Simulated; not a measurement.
# C2H6Ge: a spread of methods and bases

Aim: run C2H6Ge under a spread of inputs, and see what each costs and gives.

Method: the settings change from run to run; program: unnamed code, Gaussian basis.

**1. The relaxed structure**

The geometry comes from an earlier relaxation with PBE0-D4 in a triple-zeta def2 set; it is a stationary point, not always the lowest conformer.

SMILES `[CH2]1[CH2][GeH2]1`, 9 atoms, charge 0, spin multiplicity 1.

Atoms are counted from 1 here; the program's logs count them from 0.

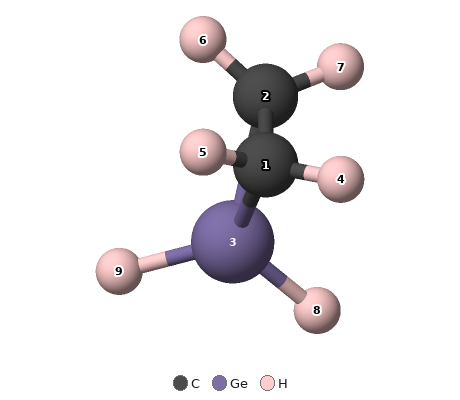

The geometry (carbon dark grey, germanium purple, hydrogen pink); atoms are numbered from 1 in the order of the file.

**2. CAM-B3LYP/cc-pVDZ**

Options: charge +1, multiplicity 2, D3(BJ) with three-body dispersion.

File in.yaml:

```yaml
crystal:
  periodic: [false, false, false]
  atoms:
    - {symbol: C, position_ang: [-0.213768, -0.425190, -0.861862]}
    - {symbol: C, position_ang: [0.970467, 0.172114, -0.110298]}
    - {symbol: Ge, position_ang: [-0.683029, 0.223123, 0.908427]}
    - {symbol: H, position_ang: [-0.584341, 0.129114, -1.716997]}
    - {symbol: H, position_ang: [-0.205714, -1.497814, -1.020718]}
    - {symbol: H, position_ang: [1.743374, -0.514759, 0.216255]}
    - {symbol: H, position_ang: [1.364730, 1.112136, -0.480085]}
    - {symbol: H, position_ang: [-1.424077, 1.548135, 1.023125]}
    - {symbol: H, position_ang: [-0.879241, -0.793060, 2.025051]}
basis:
  gaussian: {orbitals: cc-pVDZ}
total_charge: 1
magnetization: {spin_polarized: true, initial_magnetization: 1}
hamiltonian: {xc: {name: CAM-B3LYP}, dispersion: d3bjatm}
output: {forces: true}
```

The run is started by

```
$ dft run in.yaml --threads 2 --pin off --events-out ev --progress --plain --max-ram 4352MiB
```

Output, cut to the lines that bear on the results:

```text
Functional definition: CAM-B3LYP
  name "CAM-B3LYP"
  cite "Yanai, Tew & Handy, Chem. Phys. Lett. 393, 51 (2004) doi:10.1016/j.cplett.2004.06.011"
  cite "Iikura, Tsuneda, Yanai & Hirao, J. Chem. Phys. 115, 3540 (2001) doi:10.1063/1.1383587"
  cite "Becke, Phys. Rev. A 38, 3098 (1988) doi:10.1103/PhysRevA.38.3098"
  cite "Lee, Yang & Parr, Phys. Rev. B 37, 785 (1988) doi:10.1103/PhysRevB.37.785"
  cite "Vosko, Wilk & Nusair, Can. J. Phys. 58, 1200 (1980) doi:10.1139/p80-159"
[...]
  # Exact exchange under (alpha + beta erf(omega r))/r, Becke's under what is left of 1/r.
[...]
847 factors; integrals over basis functions are off by at most 1.2e-3 eV
299 factors; integrals over basis functions are off by at most 6.6e-6 eV
[...]
mean field -58680.93044234 eV, -2156.4844183929 hartree, gradient 4.6e-5 eV, S^2 0.752952; 0 other end points of the search recorded, 0 dependent functions left out
[...]
reference -58680.93055531 eV, -2156.4844225443 hartree; 25, 24 occupied and 60, 61 virtual orbitals, 847 factors
Total energy: -58681.05127374 eV, -2156.4888588649 hartree
Atom 0 at    -0.213768    -0.425190    -0.861862 Å, force     3.393717     0.438256    -0.822435 eV/Å
Atom 1 at     0.970467     0.172114    -0.110298 Å, force    -0.339092    -1.444939    -3.191251 eV/Å
Atom 2 at    -0.683029     0.223123     0.908427 Å, force    -2.154502     0.710242     2.830451 eV/Å
Atom 3 at    -0.584341     0.129114    -1.716997 Å, force    -0.556109     0.565505     0.027333 eV/Å
Atom 4 at    -0.205714    -1.497814    -1.020718 Å, force    -0.298798    -0.539100     0.499920 eV/Å
Atom 5 at     1.743374    -0.514759     0.216255 Å, force     0.007223    -0.384792     0.694132 eV/Å
Atom 6 at     1.364730     1.112136    -0.480085 Å, force    -0.250158     0.719978     0.221538 eV/Å
Atom 7 at    -1.424077     1.548135     1.023125 Å, force     0.094052    -0.012363    -0.138384 eV/Å
Atom 8 at    -0.879241    -0.793060     2.025051 Å, force     0.103668    -0.052787    -0.121305 eV/Å
Dipole moment:     0.171622    -0.056580    -0.225475 e Å
```

It took 3.7 s on 2 threads of Arm Neoverse V1, shared host.

Largest force 3.627 eV/Å, ⟨S²⟩ 0.753.

**3. B3LYP5/ANO-RCC-VTZP**

Options: multiplicity 3, atoms shaken by 0.15 Å, the search for lower states set to off.

File in.yaml:

```yaml
crystal:
  periodic: [false, false, false]
  atoms:
    - {symbol: C, position_ang: [-0.464662, -0.636168, -0.901434]}
    - {symbol: C, position_ang: [1.113585, 0.195564, 0.018946]}
    - {symbol: Ge, position_ang: [-0.687710, 0.373939, 1.240097]}
    - {symbol: H, position_ang: [-0.738191, 0.152899, -1.937873]}
    - {symbol: H, position_ang: [0.197211, -1.488857, -1.046761]}
    - {symbol: H, position_ang: [1.790751, -0.873065, 0.220396]}
    - {symbol: H, position_ang: [1.511839, 1.053875, -0.491804]}
    - {symbol: H, position_ang: [-1.569871, 1.325559, 1.133740]}
    - {symbol: H, position_ang: [-0.654064, -0.985636, 2.074358]}
basis:
  gaussian: {orbitals: ANO-RCC-VTZP}
magnetization: {spin_polarized: true, initial_magnetization: 2}
hamiltonian: {xc: {name: B3LYP5}}
scf: {lower_state_search: off}
output: {forces: true}
```

Same command.

Output, cut to the lines that bear on the results:

```text
Functional definition: B3LYP5
  name "B3LYP5"
  cite "Stephens, Devlin, Chabalowski & Frisch, J. Phys. Chem. 98, 11623 (1994) doi:10.1021/j100096a001"
  cite "Becke, Phys. Rev. A 38, 3098 (1988) doi:10.1103/PhysRevA.38.3098"
  cite "Lee, Yang & Parr, Phys. Rev. B 37, 785 (1988) doi:10.1103/PhysRevB.37.785"
  cite "Vosko, Wilk & Nusair, Can. J. Phys. 58, 1200 (1980) doi:10.1139/p80-159"
[...]
1304 factors; their error is unknown
[...]
mean field -59272.87768401 eV, -2178.2380782879 hartree, gradient 3.0e-6 eV, S^2 2.004679; 0 other end points of the search recorded, 0 dependent functions left out
[...]
reference -59272.87800886 eV, -2178.2380902260 hartree; 26, 24 occupied and 161, 163 virtual orbitals, 1304 factors
Total energy: -59272.87800886 eV, -2178.2380902260 hartree
Relativity: scalar
Atom 0 at    -0.464662    -0.636168    -0.901434 Å, force     3.201414     3.506772    -3.591804 eV/Å
Atom 1 at     1.113585     0.195564     0.018946 Å, force    -2.642142    -3.842243     1.897897 eV/Å
Atom 2 at    -0.687710     0.373939     1.240097 Å, force     7.446712    -4.499888     2.438019 eV/Å
Atom 3 at    -0.738191     0.152899    -1.937873 Å, force     0.367169    -2.819014     3.008293 eV/Å
Atom 4 at     0.197211    -1.488857    -1.046761 Å, force    -1.286914    -0.717806    -0.688160 eV/Å
Atom 5 at     1.790751    -0.873065     0.220396 Å, force    -1.978212     3.626771    -0.639103 eV/Å
Atom 6 at     1.511839     1.053875    -0.491804 Å, force    -0.046367    -0.075615    -0.478619 eV/Å
Atom 7 at    -1.569871     1.325559     1.133740 Å, force    -4.388707     3.958792    -1.086505 eV/Å
Atom 8 at    -0.654064    -0.985636     2.074358 Å, force    -0.672954     0.862230    -0.860019 eV/Å
Dipole moment:     0.046828    -0.061399    -0.311994 e Å
Checks for a lower state left out: stability, starts, cluster_reference, orbital_swaps, neighbouring_geometries, increment
```

Wall time 14 s (2 threads of Arm Neoverse V1, shared host); peak memory 0.63 GiB.

Largest force 9.036 eV/Å, dipole 1.54 D, ⟨S²⟩ 2.005.

**4. BHLYP/def2-SVP**

Options: finite nuclei, D4 dispersion.

File in.yaml:

```yaml
crystal:
  periodic: [false, false, false]
  atoms:
    - {symbol: C, position_ang: [-0.213768, -0.425190, -0.861862]}
    - {symbol: C, position_ang: [0.970467, 0.172114, -0.110298]}
    - {symbol: Ge, position_ang: [-0.683029, 0.223123, 0.908427]}
    - {symbol: H, position_ang: [-0.584341, 0.129114, -1.716997]}
    - {symbol: H, position_ang: [-0.205714, -1.497814, -1.020718]}
    - {symbol: H, position_ang: [1.743374, -0.514759, 0.216255]}
    - {symbol: H, position_ang: [1.364730, 1.112136, -0.480085]}
    - {symbol: H, position_ang: [-1.424077, 1.548135, 1.023125]}
    - {symbol: H, position_ang: [-0.879241, -0.793060, 2.025051]}
basis:
  gaussian: {orbitals: def2-SVP, nuclear_model: gaussian}
hamiltonian: {xc: {name: BHLYP}, dispersion: d4}
output: {forces: true}
```

The command is unchanged.

Output, cut to the lines that bear on the results:

```text
Functional definition: BHLYP
  name "BHLYP"
  cite "Becke, J. Chem. Phys. 98, 1372 (1993) doi:10.1063/1.464304"
  cite "Becke, Phys. Rev. A 38, 3098 (1988) doi:10.1103/PhysRevA.38.3098"
  cite "Lee, Yang & Parr, Phys. Rev. B 37, 785 (1988) doi:10.1103/PhysRevB.37.785"
[...]
921 factors; integrals over basis functions are off by at most 1.4e-3 eV
[...]
mean field -58677.59698521 eV, -2156.3619161028 hartree, gradient 3.6e-5 eV, S^2 0.000000; 0 other end points of the search recorded, 0 dependent functions left out
[...]
reference -58677.59714785 eV, -2156.3619220797 hartree; 25, 25 occupied and 65, 65 virtual orbitals, 921 factors
Total energy: -58677.77587708 eV, -2156.3684902575 hartree
Atom 0 at    -0.213768    -0.425190    -0.861862 Å, force     0.039080     0.077216     0.158911 eV/Å
Atom 1 at     0.970467     0.172114    -0.110298 Å, force    -0.176853    -0.032354     0.021919 eV/Å
Atom 2 at    -0.683029     0.223123     0.908427 Å, force    -0.048170     0.016461     0.062837 eV/Å
Atom 3 at    -0.584341     0.129114    -1.716997 Å, force    -0.018143     0.030361    -0.091692 eV/Å
Atom 4 at    -0.205714    -1.497814    -1.020718 Å, force     0.010041    -0.089157    -0.040815 eV/Å
Atom 5 at     1.743374    -0.514759     0.216255 Å, force     0.083622    -0.052074     0.005884 eV/Å
Atom 6 at     1.364730     1.112136    -0.480085 Å, force     0.055442     0.067641    -0.044894 eV/Å
Atom 7 at    -1.424077     1.548135     1.023125 Å, force     0.049722    -0.105253     0.005186 eV/Å
Atom 8 at    -0.879241    -0.793060     2.025051 Å, force     0.005260     0.087158    -0.077336 eV/Å
Dipole moment:    -0.001814     0.000558     0.002409 e Å
```

Wall time 1.9 s (2 threads of Arm Neoverse V1, shared host).

Largest force 0.181 eV/Å, dipole 0.01 D.

**5. B2PLYP/6-31G***

This run has multiplicity 3, atoms shaken by 0.08 Å.

File in.yaml:

```yaml
crystal:
  periodic: [false, false, false]
  atoms:
    - {symbol: C, position_ang: [-0.017381, -0.422231, -0.891591]}
    - {symbol: C, position_ang: [0.937384, 0.257755, -0.163636]}
    - {symbol: Ge, position_ang: [-0.695387, 0.215545, 0.937289]}
    - {symbol: H, position_ang: [-0.634636, 0.130778, -1.746130]}
    - {symbol: H, position_ang: [-0.276147, -1.383300, -1.164534]}
    - {symbol: H, position_ang: [1.642639, -0.671810, 0.134069]}
    - {symbol: H, position_ang: [1.460170, 1.033391, -0.440705]}
    - {symbol: H, position_ang: [-1.404978, 1.431103, 1.128113]}
    - {symbol: H, position_ang: [-0.890162, -0.892864, 1.807826]}
basis:
  gaussian: {orbitals: "6-31G*"}
magnetization: {spin_polarized: true, initial_magnetization: 2}
hamiltonian: {xc: {name: B2PLYP}}
output: {forces: true}
```

Same command.

Output, cut to the lines that bear on the results:

```text
Functional definition: B2PLYP
  name "B2PLYP"
  cite "Grimme, J. Chem. Phys. 124, 034108 (2006) doi:10.1063/1.2148954"
  cite "Becke, Phys. Rev. A 38, 3098 (1988) doi:10.1103/PhysRevA.38.3098"
  cite "Lee, Yang & Parr, Phys. Rev. B 37, 785 (1988) doi:10.1103/PhysRevB.37.785"
[...]
788 factors; integrals over basis functions are off by at most 5.8e-4 eV
[...]
mean field -58657.50917826 eV, -2155.6237028132 hartree, gradient 7.0e-6 eV, S^2 2.013425; 2 other end points of the search recorded, 0 dependent functions left out
11 core orbitals not correlated: weight in the atoms' cores, before any rotation towards them, 1.000 or more for the frozen orbitals, at most 0.000 for the correlated occupied ones
reference -58657.50933208 eV, -2155.6237084660 hartree; 15, 13 occupied and 51, 53 virtual orbitals, 788 factors
second order -16.53317302 eV of doubles, -0.00000000 eV of singles
[...]
Total energy: -58661.97328879 eV, -2155.7877558495 hartree
Atom 0 at    -0.017381    -0.422231    -0.891591 Å, force    -3.756059     1.659021    -8.191937 eV/Å
Atom 1 at     0.937384     0.257755    -0.163636 Å, force     1.814069    -7.044270     3.535930 eV/Å
Atom 2 at    -0.695387     0.215545     0.937289 Å, force    -0.441783     0.857203     1.711247 eV/Å
Atom 3 at    -0.634636     0.130778    -1.746130 Å, force     1.189091    -0.258625     1.950586 eV/Å
Atom 4 at    -0.276147    -1.383300    -1.164534 Å, force     0.719682    -2.874048     0.532170 eV/Å
Atom 5 at     1.642639    -0.671810     0.134069 Å, force    -0.907965     2.574386     0.416386 eV/Å
Atom 6 at     1.460170     1.033391    -0.440705 Å, force     2.485368     4.692359    -1.771896 eV/Å
Atom 7 at    -1.404978     1.431103     1.128113 Å, force    -0.833913     2.168758     0.544885 eV/Å
Atom 8 at    -0.890162    -0.892864     1.807826 Å, force    -0.268490    -1.774784     1.272629 eV/Å
Dipole moment:     0.162629    -0.083318    -0.232928 e Å
```

It took 8.5 s on 2 threads of Arm Neoverse V1, shared host.

Largest force 9.163 eV/Å, dipole 1.42 D, ⟨S²⟩ 2.013.

[end of part 1 of 2]
